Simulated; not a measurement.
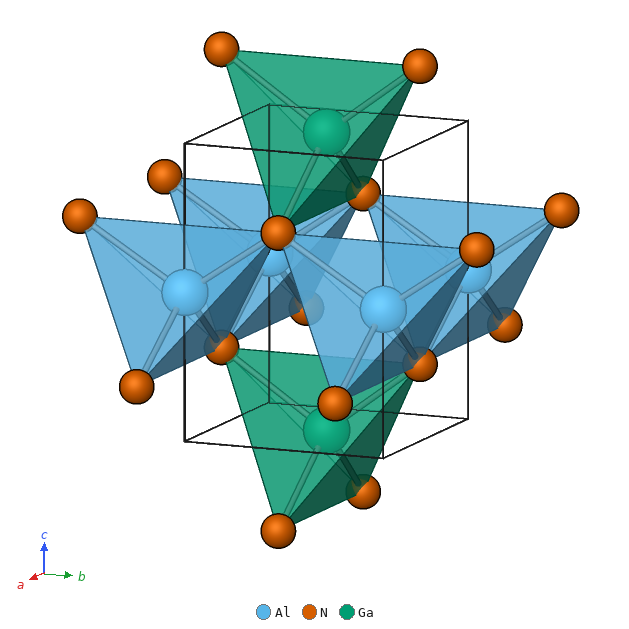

The image is a polyhedral drawing of a crystal, viewed slightly off an axis. The wireframe shows the unit cell. Some neighbours outside the box are added.

AlGaN2, a = 3.14 Å, b = 3.14 Å, c = 4.42 Å, α = 90.00°, β = 90.00°, γ = 90.00°.

The calculation used DFT r2SCAN, scalar-relativistic, plane waves, PAW, with 500 eV cutoff, k-points on an 8×8×6 grid, Gaussian smearing of 0.05 eV, no spin polarisation.

Question: Predict the gap.

Answer: An insulator at this level, with a gap of 3.23 eV on the k-mesh (the true edges may lie between mesh points, so the gap can be somewhat smaller).

Question: How far is the cell from zero pressure?

Answer: The computed pressure is 1.3 GPa (compressed: it would expand). The stress isn't hydrostatic: its largest component is 6.5 GPa.

Provenance: a structure listed in the Materials Project. The cell was then strained or its atoms displaced on purpose. A calculation with the program used it as input.

At this level of theory the run's own cell isn't at rest (forces up to 1.9 eV/Å), so its distances can differ from those at equilibrium, the more so the softer the solid.

The r2SCAN single point behind this (4 atoms in its input) took 15 s (wall time) on 2 threads of Intel Xeon Platinum 8259CL (Skylake/Cascade Lake), with a peak memory of 0.61 GiB. Command: `dft run input.yaml --threads 2 --pin off --max-ram 5120MiB --backend cpu --events-out ev --progress --plain --runs-dir out`. The host was shared, and the program was a development build.
